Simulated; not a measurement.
# SiN+ (triplet): from Hartree-Fock to the top rungs at distance Si1–N2 = 2.006 Å, cc-pVDZ

Aim: climb from Hartree-Fock through coupled cluster and multireference methods for SiN+ (triplet) at one geometry and basis, and see what each rung misses.

The runs use an electronic-structure code, Gaussian basis; cc-pVDZ, core rule «outside noble gas», up to 6 orbitals frozen.

To be run: UHF; CCSD(T) on ROHF; CCSD(T) on UHF; BCCD(T) on ROHF; CISD as a restricted active space (open shells left free, so some higher excitations enter); CCSDT(Q) on ROHF; CCSDT(Q) on UHF; CCSDTQ on ROHF; CCSDTQ on UHF; CASSCF and MRCISD+Q, 4 electrons in 4 orbitals; CASSCF and NEVPT2, 4 electrons in 4 orbitals; CASSCF and MRCISD+Q, 8 electrons in 8 orbitals; CASSCF and NEVPT2, 8 electrons in 8 orbitals; Full CI.

1 further run of the same task is left out (for a known fault of the program). Runs told in other sessions of the task aren't counted.

### 1 The geometry

The geometry derives from a PBE0/def2-TZVP stationary point (not a proven minimum). One bond is set to the value named and the two fragments are kept rigid.

2 atoms, charge 1, spin multiplicity 3.

Atoms are counted from 1 here; the program's logs count them from 0.

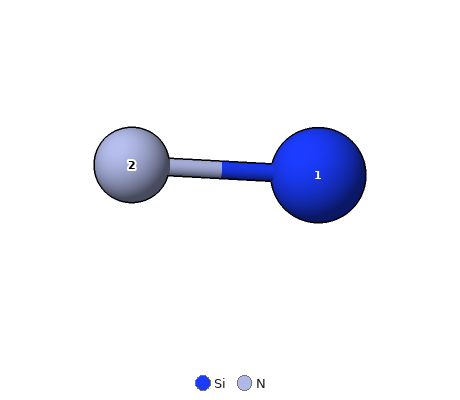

The geometry (silicon blue, nitrogen light blue); atoms are numbered from 1 in the order of the file.

Geometry (Å):

```xyz
2
NSi
Si    0.00000    0.00000    0.00000
N     0.00000    0.00000    2.00600
```

In the tables R marks a restricted open-shell determinant and U an unrestricted one; 'pair' is the active space of 4 electrons in 4 orbitals; 'valence' is the active space of 8 electrons in 8 orbitals; energies count from the table's Hartree-Fock row.

### 2 UHF

Input file in.yaml:

```yaml
crystal:
  periodic: [false, false, false]
  atoms:
    - {symbol: Si, position_ang: [0.000000, 0.000000, 0.000000]}
    - {symbol: N, position_ang: [0.000000, 0.000000, 2.006000]}
basis:
  gaussian: {orbitals: cc-pVDZ}
total_charge: 1
magnetization: {spin_polarized: true, initial_magnetization: 2}
hamiltonian: {xc: hf}
output: {orbitals: {seedname: orbitals}}
```

Started as:

```bash
$ dft run in.yaml --threads 1 --pin off --events-out ev --progress --plain --max-ram 4096MiB --backend cpu
```

The log of the run:

```text
Functional definition: HF
  name "HF"
  cite "Fock, Z. Phys. 61, 126 (1930) doi:10.1007/BF01340294"
  parent pbe
  exchange = exact_x
  correlation = 0
321 factors; integrals over basis functions are off by at most 8.5e-4 eV
mean field evaluation 1: about -9321.2804 eV, gradient 3.7e1 eV
mean field evaluation 2: about -9321.3310 eV, gradient 3.7e1 eV
mean field evaluation 4: about -9330.5728 eV, gradient 5.4e0 eV
mean field evaluation 8: about -9331.5822 eV, gradient 2.1e0 eV
mean field evaluation 16: about -9332.5275 eV, gradient 9.5e-4 eV
mean field evaluation 32: about -9332.5275 eV, gradient 2.7e-6 eV
mean field evaluation 64: about -9332.6476 eV, gradient 1.3e-1 eV
mean field evaluation 96: about -9330.8997 eV, gradient 3.2e0 eV
mean field evaluation 128: about -9327.5511 eV, gradient 1.6e1 eV
mean field evaluation 160: about -9330.9706 eV, gradient 1.4e0 eV
mean field evaluation 192: about -9325.4624 eV, gradient 6.8e0 eV
mean field evaluation 224: about -9332.5005 eV, gradient 2.4e-1 eV
mean field evaluation 256: about -9323.3584 eV, gradient 1.8e1 eV
mean field evaluation 288: about -9316.9777 eV, gradient 3.1e1 eV
mean field -9332.65112619 eV, -342.9686029892 hartree, gradient 1.2e-6 eV, S^2 2.062761; 7 other end points of the search recorded, 0 dependent functions left out
reference -9332.65112619 eV, -342.9686029892 hartree; 11, 9 occupied and 21, 23 virtual orbitals, 321 factors
Total energy: -9332.65112619 eV, -342.9686029892 hartree
```

Run time: 0.69 s. Hardware: 1 thread of AMD EPYC 7R13, shared host.

From the report: ⟨S²⟩ of the determinant 2.063 (pure triplet: 2.00).

### 3 CCSD(T) on ROHF

Input file in.yaml:

```yaml
crystal:
  periodic: [false, false, false]
  atoms:
    - {symbol: Si, position_ang: [0.000000, 0.000000, 0.000000]}
    - {symbol: N, position_ang: [0.000000, 0.000000, 2.006000]}
basis:
  gaussian: {orbitals: cc-pVDZ}
total_charge: 1
magnetization: {spin_polarized: false, initial_magnetization: 2}
correlation: {method: ccsd_t, electrons: outside_noble_gas}
output: {forces: true}
```

Launched as before.

The log of the run, shortened:

```text
Functional definition: HF
  name "HF"
  cite "Fock, Z. Phys. 61, 126 (1930) doi:10.1007/BF01340294"
  parent pbe
[...]
321 factors; integrals over basis functions are off by at most 8.5e-4 eV
[...]
mean field -9332.45389925 eV, -342.9613550329 hartree, gradient 5.7e-6 eV, S^2 2.000000; 8 other end points of the search recorded, 0 dependent functions left out
[...]
determinant -9332.45389925 eV, -342.9613550329 hartree, with singles and doubles -9337.71029592 eV, -343.1545240477 hartree
determinant -9331.07326118 eV, -342.9106175197 hartree, with singles and doubles -9336.97269606 eV, -343.1274177529 hartree
unrestricted determinant -9332.65112619 eV, -342.9686029892 hartree, S^2 2.0628
6 core orbitals not correlated: weight in the atoms' cores, before any rotation towards them, 1.000 or more for the frozen orbitals, at most 0.000 for the correlated occupied ones
reference -9332.45389925 eV, -342.9613550329 hartree; 5, 3 occupied and 21, 23 virtual orbitals, 321 factors
second order -4.18195594 eV of doubles, -0.09544534 eV of singles
cycle   1  -5.25634044 eV  change    5.6e-5 eV  update   1.3e-3
[...]
cycle  11  -5.25698882 eV  change   -7.4e-7 eV  update   5.3e-7
perturbative correction -0.16855623 eV, -0.0061943272 hartree
[...]
Total energy: -9337.87944429 eV, -343.1607401358 hartree
Atom 0 at     0.000000     0.000000     0.000000 Å, force    -0.000000    -0.000000     1.926465 eV/Å
Atom 1 at     0.000000     0.000000     2.006000 Å, force     0.000000     0.000000    -1.926465 eV/Å
Dipole moment:     0.000000    -0.000000    -0.649987 e Å
```

Wall time 2.1 s (1 thread of AMD EPYC 7R13, shared host).

From the report: correlation -5.4255 eV; T1 0.037; largest double amplitude 0.09.

### 4 CCSD(T) on UHF

Changes to in.yaml since step 3:

```diff
@@ -8,3 +8,3 @@
 total_charge: 1
-magnetization: {spin_polarized: false, initial_magnetization: 2}
+magnetization: {spin_polarized: true, initial_magnetization: 2}
 correlation: {method: ccsd_t, electrons: outside_noble_gas}
```

Same command.

The log of the run, shortened:

```text
Functional definition: HF
  name "HF"
  cite "Fock, Z. Phys. 61, 126 (1930) doi:10.1007/BF01340294"
  parent pbe
[...]
321 factors; integrals over basis functions are off by at most 8.5e-4 eV
[...]
mean field -9332.65112619 eV, -342.9686029892 hartree, gradient 3.1e-6 eV, S^2 2.062761; 13 other end points of the search recorded, 0 dependent functions left out
determinant -9332.65112619 eV, -342.9686029892 hartree, with singles and doubles -9337.71772053 eV, -343.1547968970 hartree
determinant -9332.52753190 eV, -342.9640609831 hartree, with singles and doubles -9337.06669604 eV, -343.1308721883 hartree
determinant -9331.14047321 eV, -342.9130875164 hartree, with singles and doubles -9336.63692174 eV, -343.1150782741 hartree
determinant -9330.49298364 eV, -342.8892927134 hartree, with singles and doubles -9334.82548403 eV, -343.0485091661 hartree
determinant -9330.46494212 eV, -342.8882622064 hartree, with singles and doubles -9334.92367048 eV, -343.0521174516 hartree
6 core orbitals not correlated: weight in the atoms' cores, before any rotation towards them, 1.000 or more for the frozen orbitals, at most 0.000 for the correlated occupied ones
reference -9332.65112619 eV, -342.9686029892 hartree; 5, 3 occupied and 21, 23 virtual orbitals, 321 factors
second order -4.04688572 eV of doubles, -0.00000000 eV of singles
cycle   1  -5.06657116 eV  change    2.3e-5 eV  update   1.7e-3
[...]
cycle  13  -5.06817432 eV  change    4.1e-8 eV  update   7.0e-8
perturbative correction -0.16025314 eV, -0.0058891942 hartree
[...]
Total energy: -9337.87955364 eV, -343.1607441542 hartree
Atom 0 at     0.000000     0.000000     0.000000 Å, force     0.000000     0.000000     1.939259 eV/Å
Atom 1 at     0.000000     0.000000     2.006000 Å, force     0.000000    -0.000000    -1.939259 eV/Å
Dipole moment:    -0.000000     0.000000    -0.650633 e Å
```

It took 2.5 s on 1 thread of AMD EPYC 7R13, shared host.

From the report: ⟨S²⟩ of the determinant 2.063 (pure triplet: 2.00); correlation -5.2284 eV; T1 0.038; largest double amplitude 0.09.

### 5 BCCD(T) on ROHF

Input file in.yaml:

```yaml
crystal:
  periodic: [false, false, false]
  atoms:
    - {symbol: Si, position_ang: [0.000000, 0.000000, 0.000000]}
    - {symbol: N, position_ang: [0.000000, 0.000000, 2.006000]}
basis:
  gaussian: {orbitals: cc-pVDZ}
total_charge: 1
magnetization: {spin_polarized: false, initial_magnetization: 2}
correlation: {method: bccd_t, electrons: outside_noble_gas}
```

The command is unchanged.

The log of the run, shortened:

```text
Functional definition: HF
  name "HF"
  cite "Fock, Z. Phys. 61, 126 (1930) doi:10.1007/BF01340294"
  parent pbe
[...]
321 factors; integrals over basis functions are off by at most 8.5e-4 eV
[...]
mean field -9332.45389925 eV, -342.9613550329 hartree, gradient 5.7e-6 eV, S^2 2.000000; 8 other end points of the search recorded, 0 dependent functions left out
[...]
determinant -9332.45389925 eV, -342.9613550329 hartree, with singles and doubles -9337.71029592 eV, -343.1545240477 hartree
determinant -9331.07326118 eV, -342.9106175197 hartree, with singles and doubles -9336.97269606 eV, -343.1274177529 hartree
unrestricted determinant -9332.65112619 eV, -342.9686029892 hartree, S^2 2.0628
6 core orbitals not correlated: weight in the atoms' cores, before any rotation towards them, 1.000 or more for the frozen orbitals, at most 0.000 for the correlated occupied ones
reference -9332.45389925 eV, -342.9613550329 hartree; 5, 3 occupied and 21, 23 virtual orbitals, 321 factors
second order -4.18195594 eV of doubles, -0.09544534 eV of singles
cycle   1  -5.23464643 eV  change    2.2e-2 eV  update   1.6e-2
[...]
cycle  11  -5.23031907 eV  change   -6.5e-7 eV  update   4.8e-6
perturbative correction -0.19176691 eV, -0.0070473041 hartree
Total energy: -9337.87598523 eV, -343.1606130174 hartree
```

Wall time 1.8 s (1 thread of AMD EPYC 7R13, shared host).

From the report: correlation -5.4221 eV; largest double amplitude 0.09.

### 6 CISD as a restricted active space (open shells left free, so some higher excitations enter)

Changes to in.yaml since step 5:

```diff
@@ -9,2 +9,2 @@
 magnetization: {spin_polarized: false, initial_magnetization: 2}
-correlation: {method: bccd_t, electrons: outside_noble_gas}
+correlation: {active_space: {ras: {orbitals: [3, 2, 21], electrons: 8, max_holes: 2, max_particles: 2}, fixed_orbitals: true}}
```

Same command.

The log of the run:

```text
Functional definition: HF
  name "HF"
  cite "Fock, Z. Phys. 61, 126 (1930) doi:10.1007/BF01340294"
  parent pbe
  exchange = exact_x
  correlation = 0
321 factors; integrals over basis functions are off by at most 8.5e-4 eV
mean field evaluation 1: about -9321.0957 eV, gradient 4.4e1 eV
mean field evaluation 2: about -9321.1355 eV, gradient 4.4e1 eV
mean field evaluation 4: about -9330.1134 eV, gradient 5.6e0 eV
mean field evaluation 8: about -9331.0448 eV, gradient 9.5e-1 eV
mean field evaluation 16: about -9331.0733 eV, gradient 3.1e-5 eV
mean field evaluation 32: about -9332.4539 eV, gradient 6.9e-6 eV
mean field evaluation 64: about -9329.4073 eV, gradient 2.8e1 eV
mean field evaluation 96: about -9327.7776 eV, gradient 1.6e0 eV
mean field evaluation 128: about -9331.0732 eV, gradient 2.8e-2 eV
mean field -9332.45389925 eV, -342.9613550329 hartree, gradient 5.7e-6 eV, S^2 2.000000; 8 other end points of the search recorded, 0 dependent functions left out
reference -9332.45389925 eV, -342.9613550329 hartree; 11, 9 occupied and 21, 23 virtual orbitals, 321 factors
state -9337.39403990 eV, -343.1429018533 hartree
Total energy: -9337.39403990 eV, -343.1429018533 hartree
```

Wall time 0.87 s (1 thread of AMD EPYC 7R13, shared host).

From the report: 9,528 determinants.

### 7 CCSDT(Q) on ROHF

Changes to in.yaml since step 6:

```diff
@@ -9,2 +9,2 @@
 magnetization: {spin_polarized: false, initial_magnetization: 2}
-correlation: {active_space: {ras: {orbitals: [3, 2, 21], electrons: 8, max_holes: 2, max_particles: 2}, fixed_orbitals: true}}
+correlation: {method: ccsdt_q, electrons: outside_noble_gas}
```

Same command.

The log of the run, shortened:

```text
Functional definition: HF
  name "HF"
  cite "Fock, Z. Phys. 61, 126 (1930) doi:10.1007/BF01340294"
  parent pbe
[...]
572 factors; integrals over basis functions are off by at most 1.1e-7 eV
[...]
mean field -9332.45392310 eV, -342.9613559095 hartree, gradient 5.7e-6 eV, S^2 2.000000; 8 other end points of the search recorded, 0 dependent functions left out
[...]
determinant -9332.45392310 eV, -342.9613559095 hartree, with singles and doubles -9337.71033001 eV, -343.1545253005 hartree
determinant -9331.07328497 eV, -342.9106183940 hartree, with singles and doubles -9336.97272247 eV, -343.1274187232 hartree
unrestricted determinant -9332.65114872 eV, -342.9686038173 hartree, S^2 2.0628
6 core orbitals not correlated: weight in the atoms' cores, before any rotation towards them, 1.000 or more for the frozen orbitals, at most 0.000 for the correlated occupied ones
reference -9332.45392310 eV, -342.9613559095 hartree; 5, 3 occupied and 21, 23 virtual orbitals, 572 factors
second order -4.18197523 eV of doubles, -0.09544468 eV of singles
cycle   1  -4.88553583 eV  change   -6.1e-1 eV  update   9.5e-2
[...]
cycle  24  -5.47076137 eV  change    6.1e-8 eV  update   3.3e-7
perturbative correction -0.01400482 eV, -0.0005146677 hartree
Total energy: -9337.93868929 eV, -343.1629173493 hartree
```

It took 6 s on 1 thread of AMD EPYC 7R13, shared host.

From the report: correlation -5.4848 eV; T1 0.039; largest double amplitude 0.10.

### 8 CCSDT(Q) on UHF

Changes to in.yaml since step 7:

```diff
@@ -8,3 +8,3 @@
 total_charge: 1
-magnetization: {spin_polarized: false, initial_magnetization: 2}
+magnetization: {spin_polarized: true, initial_magnetization: 2}
 correlation: {method: ccsdt_q, electrons: outside_noble_gas}
```

Same command.

The log of the run, shortened:

```text
Functional definition: HF
  name "HF"
  cite "Fock, Z. Phys. 61, 126 (1930) doi:10.1007/BF01340294"
  parent pbe
[...]
572 factors; integrals over basis functions are off by at most 1.1e-7 eV
[...]
mean field -9332.65114872 eV, -342.9686038173 hartree, gradient 2.3e-6 eV, S^2 2.062761; 13 other end points of the search recorded, 0 dependent functions left out
determinant -9332.65114872 eV, -342.9686038173 hartree, with singles and doubles -9337.71775591 eV, -343.1547981973 hartree
determinant -9332.52755152 eV, -342.9640617039 hartree, with singles and doubles -9337.06672403 eV, -343.1308732168 hartree
determinant -9331.14050910 eV, -342.9130888353 hartree, with singles and doubles -9336.63694426 eV, -343.1150791019 hartree
determinant -9330.49302819 eV, -342.8892943505 hartree, with singles and doubles -9334.82553528 eV, -343.0485110495 hartree
determinant -9330.46497922 eV, -342.8882635701 hartree, with singles and doubles -9334.92371669 eV, -343.0521191498 hartree
6 core orbitals not correlated: weight in the atoms' cores, before any rotation towards them, 1.000 or more for the frozen orbitals, at most 0.000 for the correlated occupied ones
reference -9332.65114872 eV, -342.9686038173 hartree; 5, 3 occupied and 21, 23 virtual orbitals, 572 factors
second order -4.04690525 eV of doubles, -0.00000000 eV of singles
cycle   1  -4.65986067 eV  change   -6.1e-1 eV  update   9.4e-2
[...]
cycle  24  -5.27555118 eV  change   -1.4e-7 eV  update   4.4e-7
perturbative correction -0.01689027 eV, -0.0006207060 hartree
Total energy: -9337.94359017 eV, -343.1630974534 hartree
```

It took 6 s on 1 thread of AMD EPYC 7R13, shared host.

From the report: ⟨S²⟩ of the determinant 2.063 (pure triplet: 2.00); correlation -5.2924 eV; T1 0.041; largest double amplitude 0.10.

### 9 CCSDTQ on ROHF

Changes to in.yaml since step 8:

```diff
@@ -8,3 +8,3 @@
 total_charge: 1
-magnetization: {spin_polarized: true, initial_magnetization: 2}
-correlation: {method: ccsdt_q, electrons: outside_noble_gas}
+magnetization: {spin_polarized: false, initial_magnetization: 2}
+correlation: {method: ccsdtq, electrons: outside_noble_gas}
```

Started as:

```bash
$ dft run in.yaml --threads 2 --pin off --events-out ev --progress --plain --max-ram 24576MiB --backend cuda --devices 0, --max-vram 18GiB
```

The log of the run, shortened:

```text
Functional definition: HF
  name "HF"
  cite "Fock, Z. Phys. 61, 126 (1930) doi:10.1007/BF01340294"
  parent pbe
[...]
572 factors; integrals over basis functions are off by at most 1.1e-7 eV
[...]
mean field -9332.45392310 eV, -342.9613559095 hartree, gradient 5.6e-6 eV, S^2 2.000000; 8 other end points of the search recorded, 0 dependent functions left out
[...]
determinant -9332.45392310 eV, -342.9613559095 hartree, with singles and doubles -9337.71032830 eV, -343.1545252376 hartree
determinant -9331.07328497 eV, -342.9106183940 hartree, with singles and doubles -9336.97272103 eV, -343.1274186706 hartree
unrestricted determinant -9332.65114872 eV, -342.9686038173 hartree, S^2 2.0628
6 core orbitals not correlated: weight in the atoms' cores, before any rotation towards them, 1.000 or more for the frozen orbitals, at most 0.000 for the correlated occupied ones
reference -9332.45392310 eV, -342.9613559095 hartree; 5, 3 occupied and 21, 23 virtual orbitals, 572 factors
second order -4.18197523 eV of doubles, -0.09544468 eV of singles
cycle   1  -4.88553717 eV  change   -6.1e-1 eV  update   9.5e-2
[...]
cycle  24  -5.48551795 eV  change   -2.7e-7 eV  update   7.8e-7
Total energy: -9337.93944105 eV, -343.1629449759 hartree
```

Run time: 16 s. Hardware: 1 × H100 (card shared with other runs) with 2 threads of AMD EPYC 7R13, shared host; peak host memory 0.84 GiB.

From the report: correlation -5.4855 eV; T1 0.038; largest double amplitude 0.10.

### 10 CCSDTQ on UHF

Changes to in.yaml since step 9:

```diff
@@ -8,3 +8,3 @@
 total_charge: 1
-magnetization: {spin_polarized: false, initial_magnetization: 2}
+magnetization: {spin_polarized: true, initial_magnetization: 2}
 correlation: {method: ccsdtq, electrons: outside_noble_gas}
```

Launched as before.

The log of the run, shortened:

```text
Functional definition: HF
  name "HF"
  cite "Fock, Z. Phys. 61, 126 (1930) doi:10.1007/BF01340294"
  parent pbe
[...]
572 factors; integrals over basis functions are off by at most 1.1e-7 eV
[...]
mean field -9332.65114872 eV, -342.9686038173 hartree, gradient 2.3e-6 eV, S^2 2.062761; 13 other end points of the search recorded, 0 dependent functions left out
determinant -9332.65114872 eV, -342.9686038173 hartree, with singles and doubles -9337.71775387 eV, -343.1547981224 hartree
determinant -9332.52755152 eV, -342.9640617039 hartree, with singles and doubles -9337.06671865 eV, -343.1308730192 hartree
determinant -9331.14050910 eV, -342.9130888353 hartree, with singles and doubles -9336.63694306 eV, -343.1150790576 hartree
determinant -9330.49302819 eV, -342.8892943505 hartree, with singles and doubles -9334.82553168 eV, -343.0485109171 hartree
determinant -9330.46497922 eV, -342.8882635701 hartree, with singles and doubles -9334.92371333 eV, -343.0521190262 hartree
6 core orbitals not correlated: weight in the atoms' cores, before any rotation towards them, 1.000 or more for the frozen orbitals, at most 0.000 for the correlated occupied ones
reference -9332.65114872 eV, -342.9686038173 hartree; 5, 3 occupied and 21, 23 virtual orbitals, 572 factors
second order -4.04690525 eV of doubles, -0.00000000 eV of singles
cycle   1  -4.65986191 eV  change   -6.1e-1 eV  update   9.4e-2
[...]
cycle  24  -5.28929070 eV  change   -4.5e-7 eV  update   6.4e-7
Total energy: -9337.94043942 eV, -343.1629816655 hartree
```

Run time: 16 s. Hardware: 1 × H100 (card shared with other runs) with 2 threads of AMD EPYC 7R13, shared host; peak host memory 0.84 GiB.

From the report: ⟨S²⟩ of the determinant 2.063 (pure triplet: 2.00); correlation -5.2893 eV; T1 0.041; largest double amplitude 0.10.

### 11 CASSCF and MRCISD+Q, 4 electrons in 4 orbitals

Input file in.yaml:

```yaml
crystal:
  periodic: [false, false, false]
  atoms:
    - {symbol: Si, position_ang: [0.000000, 0.000000, 0.000000]}
    - {symbol: N, position_ang: [0.000000, 0.000000, 2.006000]}
basis:
  gaussian: {orbitals: cc-pVDZ}
total_charge: 1
magnetization: {spin_polarized: false, initial_magnetization: 2}
correlation: {method: fic_mrcisd_q, electrons: outside_noble_gas, active_space: {window: {electrons: 4, orbitals: 4}}}
```

Started as:

```bash
$ dft run in.yaml --threads 1 --pin off --events-out ev --progress --plain --max-ram 4096MiB --backend cpu
```

The log of the run, shortened:

```text
Functional definition: HF
  name "HF"
  cite "Fock, Z. Phys. 61, 126 (1930) doi:10.1007/BF01340294"
  parent pbe
[...]
321 factors; integrals over basis functions are off by at most 8.5e-4 eV
[...]
mean field -9332.45389925 eV, -342.9613550329 hartree, gradient 5.7e-6 eV, S^2 2.000000; 8 other end points of the search recorded, 0 dependent functions left out
reference -9332.45389925 eV, -342.9613550329 hartree; 11, 9 occupied and 21, 23 virtual orbitals, 321 factors
state -9333.19787817 eV, -342.9886957540 hartree
contracted CI cycle   1: correlation 0.00000000 eV, 0.0000000000 hartree, residual 1.70e1 eV
contracted CI cycle   2: correlation -4.08503808 eV, -0.1501223805 hartree, residual 3.17e0 eV
contracted CI cycle   3: correlation -4.28500238 eV, -0.1574709331 hartree, residual 1.07e0 eV
contracted CI cycle   4: correlation -4.30899801 eV, -0.1583527561 hartree, residual 4.08e-1 eV
[...]
contracted CI cycle   4: correlation -4.46422270 eV, -0.1640571582 hartree, residual 4.49e-1 eV
contracted CI cycle   5: correlation -4.46881845 eV, -0.1642260488 hartree, residual 1.55e-1 eV
contracted CI cycle   6: correlation -4.46937692 eV, -0.1642465725 hartree, residual 6.15e-2 eV
contracted CI cycle   7: correlation -4.46946958 eV, -0.1642499777 hartree, residual 2.63e-2 eV
contracted CI cycle   8: correlation -4.46948740 eV, -0.1642506324 hartree, residual 1.06e-2 eV
contracted CI cycle   9: correlation -4.46949015 eV, -0.1642507336 hartree, residual 4.41e-3 eV
contracted CI cycle  10: correlation -4.46949057 eV, -0.1642507488 hartree, residual 1.61e-3 eV
contracted CI cycle  11: correlation -4.46949063 eV, -0.1642507510 hartree, residual 6.61e-4 eV
state -9332.95607072 eV, -342.9798094943 hartree; corrected -9337.85225360 eV, -343.1597408963 hartree
state -9333.19787817 eV, -342.9886957540 hartree; corrected -9337.94091801 eV, -343.1629992533 hartree
Total energy: -9337.94091801 eV, -343.1629992533 hartree
```

Wall time 1.4 s (1 thread of AMD EPYC 7R13, shared host).

From the report: 10 determinants; active occupations 1.94, 1.00, 1.00, 0.06.

[end of part 1 of 2]
